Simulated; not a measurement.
# Zero-field µSR signal computed for RbAlF₄

A positive muon was put into RbAlF₄ as a hydrogen nucleus and the atoms around it relaxed (PBE, 25 atoms, positive charge). The curve is the spin polarisation of such muons in a powder without a field. Only the four nearest nuclei were taken into account, and all of them at rest. The muon's own zero-point motion, large for so light a particle, is left out.

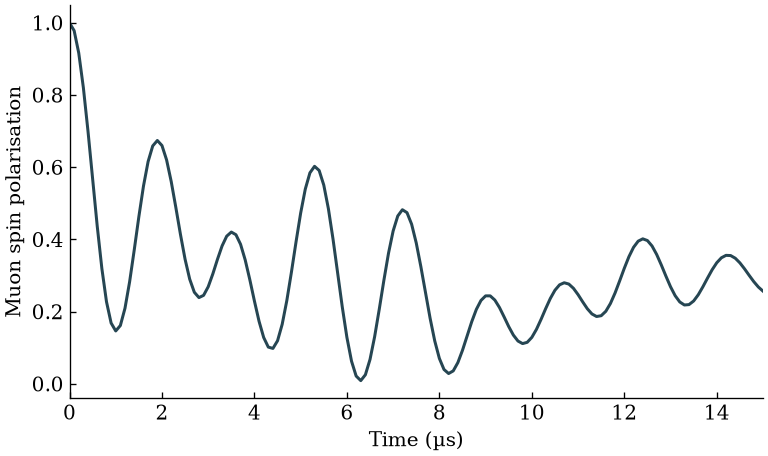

The relaxed muon sits 1.16 Å from two ¹⁹F nuclei. This is the F–µ–F state, in which the muon draws two fluoride ions towards itself. The polarisation falls to 0.15 at 1.0 µs and then oscillates. How fast it does so depends on 1/r³, through a dipolar frequency of 0.232 MHz for the nearest nucleus. The muon was started from two positions. This one led to the lowest energy.

Run times and hardware (relaxation of atoms, PBE, Rb4Al4HF16, 25 atoms, charge +1, k-mesh 2×2×2, cutoff 420 eV): 2 runs, 44 to 80 s each, on 4 threads of Arm Neoverse V1, shared host.
